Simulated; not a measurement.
# NaFeO2 (R-3m): phonons up a ladder of methods, part 3 of 4

Aim: how much do the phonons of NaFeO2 (R-3m) hang on the functional and the potentials, and what does each cost?

DFT PBEsol+U, scalar-relativistic, plane waves, PAW; PAW set soft_1 (the session's first sound run).

So far. Step 7 (The orders compared): The start carried on is the ferromagnetic one. Step 9 (Tight relaxation): The largest force component left is 0.031 meV/Å and the pressure is 0.004 GPa, within the tolerances set. The cell now holds 10.72 Å³/atom.

## Step 10: Phonons at this level, U eff Fe: 5.3 eV, level PBEsol+U, PAW; PAW set soft 1

Phonons at the base level, against which the other rungs are read.

Contents of input.yaml:

```yaml
crystal:
  lattice:
    - [1.5192128527, 0.8771179495, 5.3618550288]
    - [-1.5192128527, 0.8771179495, 5.3618550288]
    - [0.0, -1.7542358989, 5.3618550288]
  atoms:
    - { symbol: Na, position: [0.0, 0.0, 0.0] }
    - { symbol: Fe, position: [0.5, 0.5, 0.5], spin: 4.37 }
    - { symbol: O, position: [0.7656212941, 0.7656212941, 0.7656212941], spin: 0.33 }
    - { symbol: O, position: [0.2343787059, 0.2343787059, 0.2343787059], spin: 0.33 }
kpoints:
  mp_grid: { grid: [9, 9, 9] }
hamiltonian:
  xc: pbesol
  hubbard:
    sites: [{ species: Fe, l: d, u_eff: 5.3 }]
    projectors: ortho-atomic
  pseudopotentials: { kind: paw, paw: { folder: soft_1 }, xc_functional: pbe }
scf:
  occupations: { method: gaussian, width: 0.02 }
  convergence: { dr2_threshold: 1.0e-10 }
output:
  eigenvalues: true
  populations: true
magnetization:
  spin_polarized: true
phonons:
  method: dfpt
  dielectric: true
  rigid_motions: translations
```

Launch:

```
dft run input.yaml --threads 4 --pin off --max-ram 16384MiB --backend cpu --events-out ev --progress --plain --runs-dir out
```

Numbers of over 12 decimals in the logs are rounded to 6 here.

What it wrote:

```text
[...]
Crystal: 4 atoms, lattice volume = 42.869 Å³
Basis set: ecut = 420 eV, 827 PW (Γ), exchange–correlation on 80×80×80 points (8 copies of the dense FFT grid, shifted against one another)
Bands: 26, of which v1, the nominal top of the filled ones, is band 19 counted from 1 (18 counted from 0)
Symmetry: 12 space group operations
[...]
k-points: 85 of 729
[...]
Starting moments: Σ|m| = 5.03 μB on 3 of 4 sites
[...]
SCF 1 converged in 16 iterations: F = -7044.866747 eV  dr2 = 2.05e-12
[...]
a single point of the input's cell can leave the moments in the input for a lower state (scf.lower_state_search): this run first made a single point of its cell. This run's own SCFs start from the density of the state that the single point found, with the moments in the input. The single point stayed on the moments in the input.
k-points: 205 of 729 (irreducible under 2 space group operations, time reversal used)
[...]
Stability of the state it starts from, as read at its close in the collinear treatment: not read negative (Ritz values of 1 − χ₀K, real part plus size of imaginary part, from 0.68 to 0.68, by its mixing steps under the symmetry group of the SCF that read it); its run was given moments
[...]
SCF iter   4: F=-7044.866747 eV  HF=-7044.866747 eV  |F-HF|=3.46e-11  |Δ(HF+E_count)|=  2.09e-11  Δρ=2.62e-7 (↑1.40e-7 ↓2.62e-7)  dr2=4.51e-11  dr2_m=6.40e-12  M=5.000 μB ∫|m|=5.000 μB  ethr=1.00e-12  ⟨swp⟩=5.1  Hψ=37505  notcnv=0
SCF 2 converged in 4 iterations: F = -7044.866747 eV  dr2 = 4.51e-11
NSCF: frozen V_eff on 10 k-points
[...]
DFPT response loops at q = (0, 0, 0) (fractional): preconditioner auto → Resta (q_TF=auto, 2.662 Å⁻¹)  ε∞=4.9 (no band partly filled); β = 1.00, the filter's whole step (`scf.mixing.beta` (0.30) is not read by the response loops at its default; to damp them type it under 1.00, their step now; it binds the ground state too); Anderson in place of MSR1
DFPT response loops at Γ: preconditioner auto → Resta (q_TF=auto, 2.662 Å⁻¹)  ε∞=4.9 (no band partly filled); β = 1.00, the filter's whole step (`scf.mixing.beta` (0.30) is not read by the response loops at its default; to damp them type it under 1.00, their step now; it binds the ground state too); Broyden in place of MSR1
── the response to a field inside a basis, on 10×10×10 k-points: an SCF that follows is theirs, and a resumed run solves both again ──
Bands: 22, of which v1, the nominal top of the filled ones, is band 19 counted from 1 (18 counted from 0)
k-points: 110 of 1000
[...]
Eigensolver: Dense (220 Hₖ)
SCF iter   1: F=—  HF=-7044.861385 eV  |F-HF|=—  |Δ(HF+E_count)|=         —  Δρ=2.80e-4 (↑2.80e-4 ↓2.43e-4)  dr2=2.25e-5  dr2_m=3.28e-6  M=5.000 μB ∫|m|=5.000 μB  β_m=0.30  ethr=1.00e-1
[...]
SCF iter   8: F=-7044.861392 eV  HF=-7044.861392 eV  |F-HF|=1.91e-11  |Δ(HF+E_count)|=  6.37e-12  Δρ=3.46e-7 (↑7.38e-8 ↓3.46e-7)  dr2=3.36e-11  dr2_m=1.22e-11  M=5.000 μB ∫|m|=5.000 μB  ethr=1.00e-12
SCF 1 converged in 8 iterations: F = -7044.861392 eV  dr2 = 3.36e-11
[...]
SCF converged after 4 iterations
Magnetization: 5.0000 μB (21.0000 up, 16.0000 down)
Absolute magnetization: 5.0002 μB (∫|ρ↑−ρ↓|, with the PAW one-centre terms)
[...]
Per-site moments (μB) at R_I (Å): [(0.00803863, 0.977110), (3.975674, 0.851757), (0.303413, 0.851757), (0.303413, 0.851757)]
Free energy (F): -7044.866747 eV
[...]
Internal energy: -7044.866747 eV  (E = F + TS)
E sigma→0 (E₀):  -7044.866747 eV
Fermi energy:    9.442670 eV
[...]
--- Band table (eV; the first three rows and the last of 410) ---
  k-point 0 ↑: bands = [... 15 lower, 4.9512, 7.1351, 7.2731, 7.2731, 8.4772, 8.4772, 11.9495, 15.6118, ... 3 higher]
  k-point 1 ↑: bands = [... 15 lower, 4.9256, 6.7879, 7.1919, 7.2035, 8.0341, 8.4204, 12.5969, 16.1424, ... 3 higher]
  k-point 2 ↑: bands = [... 15 lower, 4.7690, 6.0670, 6.9013, 6.9405, 7.4242, 8.3466, 13.9779, 17.1524, ... 3 higher]
  k-point 204 ↓: bands = [... 15 lower, 7.5780, 10.6223, 10.7996, 11.2482, 11.6116, 11.9150, 15.1420, 15.3945, ... 3 higher]
Occupation matrices written to <dir>
--- Phonons (Γ-DFPT): 6 representative perturbations + reference (Σ response iterations 62) ---
  k mesh reduced under 2 symmetry operations, with k and −k counted as one. Each operation leaves every solved perturbation unchanged. A smaller set is not considered because the run has a Hubbard term
  ASR residual: 2.211e-4 → 0.000e0 eV/Å²; symmetrization residual: 2.495e-7 eV/Å²
  ASR residual per site (eV/Å²): 9.68e-5 1.78e-4 2.21e-4 2.21e-4
  Γ frequencies (cm⁻¹): 0.00 0.00 0.00 170.31 170.31 286.85 304.32 304.32 345.13 345.13 456.75 527.63
  ε∞ (high-frequency dielectric tensor):
        5.194776     0.000000     0.000000
        0.000000     5.194776    -0.000000
        0.000000    -0.000000     3.344149
  ε⁰ (static dielectric tensor: ions relaxed, cell fixed):
       18.733346    -0.000000    -0.000000
       -0.000000    18.733346    -0.000000
       -0.000000    -0.000000     7.034538
  ε⁰ − ε∞ (ionic part):
       13.538570    -0.000000    -0.000000
       -0.000000    13.538570    -0.000000
       -0.000000    -0.000000     3.690388
  softest optical mode at Γ: 170.31 cm⁻¹; the repairs (sum rule, projections) moved no ω² at Γ by more than (1.95 cm⁻¹)²
  Born effective charges Z* (e; rows j = field, columns β = displacement):
    site 0:
         0.96077    0.00000   -0.00000
        -0.00000    0.96077    0.00000
        -0.00000    0.00000    1.47419
    site 1:
         3.97337    0.00000   -0.00000
        -0.00000    3.97337   -0.00000
         0.00000   -0.00000    1.44192
    site 2:
        -2.46707   -0.00000   -0.00000
         0.00000   -2.46707    0.00000
        -0.00000    0.00000   -1.45806
    site 3:
        -2.46707   -0.00000    0.00000
        -0.00000   -2.46707    0.00000
        -0.00000    0.00000   -1.45806
  Z* charge neutrality: 8.754e-4 e pre-enforcement
  solved inside a basis spanned on kpoints, on 10×10×10 k-points, its susceptibility summed on 14×14×14: ε∞ is read to err by 1.4e-2, Z* by 1.7e-2 e (field_mesh: kpoints solves on kpoints); Z* is corrected for what the basis lacks
  optical modes at Γ without the LO–TO term, one row a degenerate level:
      ω (cm⁻¹)  modes    IR ((D/Å)²/amu)
        170.31      2             0.1813
        286.85      1             4.1054
        304.32      2            49.8227
        345.13      2             0.0000
        456.75      1             5.0657
        527.63      1             0.0000
  optical modes at Γ + LO–TO along q̂ = [1.0000, 0.0000, 0.0000]:
      ω (cm⁻¹)  modes    IR ((D/Å)²/amu)
        170.31      1             0.0907
        170.84      1             0.0040
        286.85      1             4.1054
        304.32      1            24.9114
        345.13      2             0.0000
        456.75      1             5.0657
        527.63      1             0.0000
        576.09      1            24.9980
  optical modes at Γ + LO–TO along q̂ = [0.0000, 1.0000, 0.0000]:
      ω (cm⁻¹)  modes    IR ((D/Å)²/amu)
        170.31      1             0.0907
        170.84      1             0.0040
        286.85      1             4.1054
        304.32      1            24.9114
        345.13      2             0.0000
        456.75      1             5.0657
        527.63      1             0.0000
        576.09      1            24.9980
  optical modes at Γ + LO–TO along q̂ = [0.0000, 0.0000, 1.0000]:
      ω (cm⁻¹)  modes    IR ((D/Å)²/amu)
        170.31      2             0.1813
        304.32      2            49.8227
        340.54      1             1.0734
        345.13      2             0.0000
        527.63      1             0.0000
        558.01      1             8.0977
--- Löwdin populations: 4 sites ---
  site symbol       q [e]    m [muB]
     0     Na      8.2901     0.0118
     1     Fe     14.3447     4.1744
     2      O      7.0693     0.3942
     3      O      7.0693     0.3942
  spilling = 0.006122 (of n_electrons = 37.000000)
```

Run time: 3.5 min. Hardware: 4 threads of Arm Neoverse V1, shared host; peak memory 2.3 GiB; 13 min of CPU time.

Numbers from this step:

| Item | Value |
| --- | --- |
| sum-rule residual before enforcement | 2.21e-4 eV/Å² |
| miss of the charge sum rule | 8.75e-4 e |
| estimated error of the dielectric tensor | 0.01409 |
| estimated error of the Born charges | 0.01711 e |
| point group | -3m |
| highest optical mode at the zone centre (no LO-TO term) | 527.6 cm⁻¹ |
| lowest optical zone-centre mode | 170.3 cm⁻¹ |
| mean high-frequency dielectric constant | 4.578 |
| largest Born charge (third of the trace) | 3.130 e |
| mean static dielectric constant | 14.83 |
| top of the zone-centre spectrum with the field | 576.1 cm⁻¹ |

Without the LO-TO term. Patterns of degenerate modes are one choice out of their space. Modes at Γ, with each element's share of the kinetic energy:

```
mode  frequency (cm⁻¹)  symmetry  Na %  Fe %  O %
   1               0.0  acoustic    21    50   29
   2               0.0  acoustic    21    50   29
   3               0.0  acoustic    21    50   29
   4             170.3        Eu    73    27    0
   5             170.3        Eu    73    27    0
   6             286.9       A2u    77     7   15
   7             304.3        Eu     6    23   71
   8             304.3        Eu     6    23   71
   9             345.1        Eg     0     0  100
  10             345.1        Eg     0     0  100
  11             456.8       A2u     2    42   56
  12             527.6       A1g     0     0  100
```

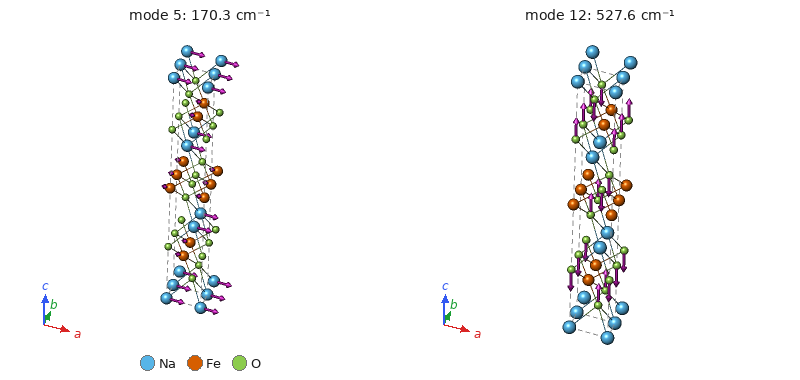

Displacement patterns of modes 5 and 12 at Γ; arrows are exaggerated. Bonds to atoms that aren't drawn are left out. 1×2×1 conventional cells are drawn. Some periodic images of atoms are drawn too.

Optical modes at the zone centre, without and with the macroscopic field of the longitudinal modes; each column is sorted by frequency, so a row need not hold one and the same mode. Modes with and without the field, by row:

```
rank among optical modes  no field (cm⁻¹)  q along (1, 0, 0) (cm⁻¹)  q along (0, 0, 1) (cm⁻¹)
                       1            170.3                     170.3                     170.3
                       2            170.3                     170.8                     170.3
                       3            286.9                     286.9                     304.3
                       4            304.3                     304.3                     304.3
                       5            304.3                     345.1                     340.5
                       6            345.1                     345.1                     345.1
                       7            345.1                     456.8                     345.1
                       8            456.8                     527.6                     527.6
                       9            527.6                     576.1                       558
```

High-frequency dielectric tensor:

```
5.19 0.00 0.00
0.00 5.19 0.00
0.00 0.00 3.34
```

Born charge (rows field, columns displacement) (e), principal values of the symmetric part by kind of site:

```
atom  atoms with these values    low  middle   high   mean
 Na1                        1   0.96    0.96   1.47   1.13
 Fe2                        1   1.44    3.97   3.97   3.13
  O3                        2  -2.47   -2.47  -1.46  -2.13
```

In full for Fe2:

```
3.97 0.00 0.00
0.00 3.97 0.00
0.00 0.00 1.44
```

Transverse modes. Lines of the infrared spectrum (strongest = 100):

```
position (cm⁻¹)  label  relative intensity
            170     Eu                 0.4
            287    A2u                 8.2
            304     Eu                 100
            345     Eg                 0.0
            457    A2u                  10
            528    A1g                 0.0
```

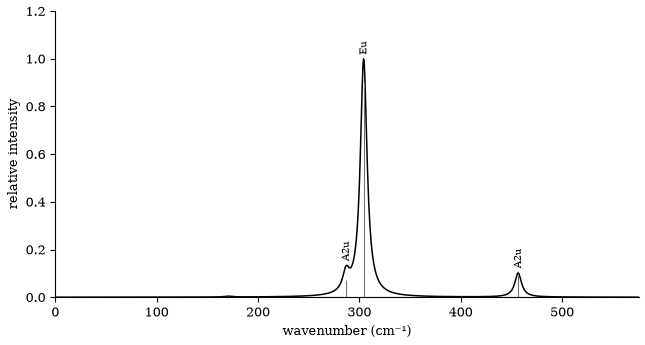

The infrared spectrum, broadened with Lorentzians of width 8 cm⁻¹; bars mark the lines.

Acoustic zeros apart, the lowest mode solved is real, 170 cm⁻¹.

## Step 11: Relaxation at the next level, level PBEsol, PAW; PAW set soft 1

The Hubbard U is taken away, to see what it did. The cell is relaxed at this level first, starting from the base cell; the level goes from PBEsol+U, PAW; PAW set soft_1 to PBEsol, PAW; PAW set soft_1.

This step: DFT PBEsol, scalar-relativistic, plane waves, PAW; PAW set soft_1.

input.yaml, the sections that differ from step 10:

```yaml
hamiltonian:
  xc: pbesol
  pseudopotentials: { kind: paw, paw: { folder: soft_1 }, xc_functional: pbe }
scf:
  occupations: { method: gaussian, width: 0.02 }
output:
  forces: true
  stress: true
  eigenvalues: true
  populations: true
relax:
  adjacent_minimum: "off"
  f_tol: 0.001
  max_steps: 60
  cell: { stress_tol: 0.01 }
# crystal, kpoints, magnetization: as in step 10
# phonons: removed
```

What it wrote:

```text
[...]
Crystal: 4 atoms, lattice volume = 42.869 Å³
Basis set: ecut = 420 eV, 827 PW (Γ), FFT grids on a1−a3, a2−a3, a3, exchange–correlation on 48×48×80 points (8 copies of the dense FFT grid, shifted against one another)
Bands: 26, of which v1, the nominal top of the filled ones, is band 19 counted from 1 (18 counted from 0)
[...]
- { symbol: Fe, position: [0.5, 0.5, 0.500000] }
    - { symbol: O, position: [0.765449, 0.765449, 0.765449] }
    - { symbol: O, position: [0.234551, 0.234551, 0.234551] }
--- Löwdin populations: 4 sites ---
  site symbol       q [e]    m [muB]
     0     Na      8.2837     0.0143
     1     Fe     14.5248     3.9006
     2      O      6.9961     0.4488
     3      O      6.9961     0.4488
  spilling = 0.005389 (of n_electrons = 37.000000)
[key lines of the parts left out:]
SCF converged after 8 iterations
Magnetization: 4.8277 μB (20.9138 up, 16.0862 down)
Free energy (F): -7046.762193 eV
Fermi energy:    9.402760 eV
P = ⅓ Tr σ = -0.0003 GPa (-0.003 kbar)
```

Wall time 24 s (4 threads); peak memory 0.47 GiB.

Step by step:

```
step  energy less that of the first step (eV)  largest force component (eV/Å)  pressure (GPa)  volume (Å³)
   1                                   0.0000                          0.0564           -2.31        42.87
   2                                  -0.0068                          0.0610           -1.16        42.45
   3                                  -0.0092                          0.0133            0.06        42.08
   4                                  -0.0092                          0.0001            0.00        42.08
  5*                                  -0.0073                          0.0003           -0.07        42.08
   6                                  -0.0074                          0.0000            0.00        42.06
  7*                                  -0.0073                          0.0000            0.00        42.06
```

Relaxation steps marked * repeat the geometry before them on a plane-wave basis chosen anew for their cell, so energy and pressure can jump there.

The run keeps the 12 symmetry operations that it works with, so distortions that break them were not tested.

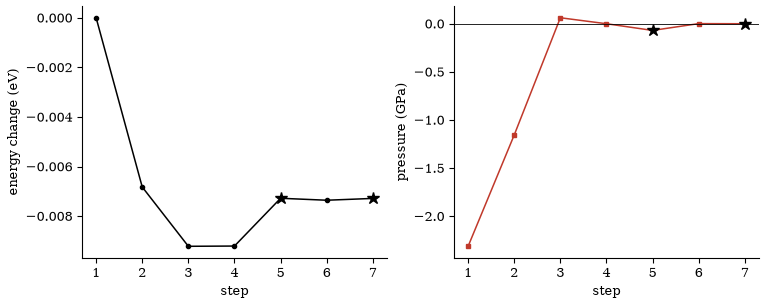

Energy and pressure along the relaxation. Stars mark steps on a basis chosen anew.

```
conventional cell, symmetrised  before   after  change
                         a (Å)   3.038   3.009  -1.0 %
                         b (Å)   3.038   3.009  -1.0 %
                         c (Å)  16.086  16.093  +0.0 %
              volume (Å³/atom)   10.72   10.51  -1.9 %
```

Final coordinates:

```cif
data_structure
_symmetry_space_group_name_H-M 'P 1'
_symmetry_Int_Tables_number 1
_cell_length_a 5.6385
_cell_length_b 5.6385
_cell_length_c 5.6385
_cell_angle_alpha 30.950
_cell_angle_beta 30.950
_cell_angle_gamma 30.950
_cell_volume 42.06
loop_
_atom_site_label
_atom_site_type_symbol
_atom_site_fract_x
_atom_site_fract_y
_atom_site_fract_z
_atom_site_occupancy
Na1 Na 0.00000 0.00000 0.00000 1
Fe2 Fe 0.50000 0.50000 0.50000 1
O3 O 0.76545 0.76545 0.76545 1
O4 O 0.23455 0.23455 0.23455 1
```

Numbers from this step:

* magnetization: 4.828 μB
* absolute magnetization: 4.831 μB
* site moments: 0.009591, 3.732, 0.3518, 0.3518 μB
* pressure: -3.41e-4 GPa
* volume per atom: 10.51 Å³
* gap on the k-mesh: 0 eV

The volume is 10.51 Å³/atom, -1.9 % against the base level.

The cell shrank by 1.9 % in volume.

## Step 12: Phonons at this level, level PBEsol, PAW; PAW set soft 1

Phonons at this level's own cell.

input.yaml, the sections that differ from step 11:

```yaml
crystal:
  lattice:
    - [1.5044630276, 0.868602134, 5.3642081886]
    - [-1.5044630276, 0.868602134, 5.3642081886]
    - [0.0, -1.7372042679, 5.3642081886]
  atoms:
    - { symbol: Na, position: [0.0, 0.0, 0.0] }
    - { symbol: Fe, position: [0.5, 0.5, 0.5], spin: 4.11 }
    - { symbol: O, position: [0.7654485852, 0.7654485852, 0.7654485852], spin: 0.39 }
    - { symbol: O, position: [0.2345514148, 0.2345514148, 0.2345514148], spin: 0.39 }
output:
  eigenvalues: true
  populations: true
phonons:
  method: dfpt
# kpoints, hamiltonian, scf, magnetization: as in step 11
# relax: removed
```

What it wrote:

```text
[...]
Crystal: 4 atoms, lattice volume = 42.059 Å³
Basis set: ecut = 420 eV, 797 PW (Γ), exchange–correlation on 80×80×80 points (8 copies of the dense FFT grid, shifted against one another)
Bands: 26, of which v1, the nominal top of the filled ones, is band 19 counted from 1 (18 counted from 0)
Symmetry: 12 space group operations
[...]
ASR residual per site (eV/Å²): 4.09e-5 1.02e-4 7.54e-5 7.54e-5
[...]
non-analytic LO–TO correction: not included (Born effective charges unavailable; polar crystals: no LO–TO splitting at Γ)
--- Löwdin populations: 4 sites ---
  site symbol       q [e]    m [muB]
     0     Na      8.2837     0.0143
     1     Fe     14.5248     3.9006
     2      O      6.9961     0.4488
     3      O      6.9961     0.4488
  spilling = 0.005389 (of n_electrons = 37.000000)
[key lines of the parts left out:]
SCF converged after 6 iterations
Magnetization: 4.8277 μB (20.9138 up, 16.0862 down)
Free energy (F): -7046.762193 eV
Fermi energy:    9.402759 eV
```

Wall time 2.2 min (4 threads); peak memory 1.4 GiB.

The highest optical mode at the zone centre (no LO-TO term) is 513.2 cm⁻¹, -14.4 cm⁻¹ against the base run, at a volume -1.9 % from the base. Acoustic zeros apart, the lowest mode solved is real, 156 cm⁻¹.

(Continued in part 4 of 4.)

[Logs are printed without paths, hosts, clocks, repeated set-up lines and the standing remarks that a program may print on its own settings, such as how far it seeks lower states.]

[Hosts, paths, dates, database ids (printed as entryN), source tags and the programs' standing remarks are cut or masked in the printed files.]
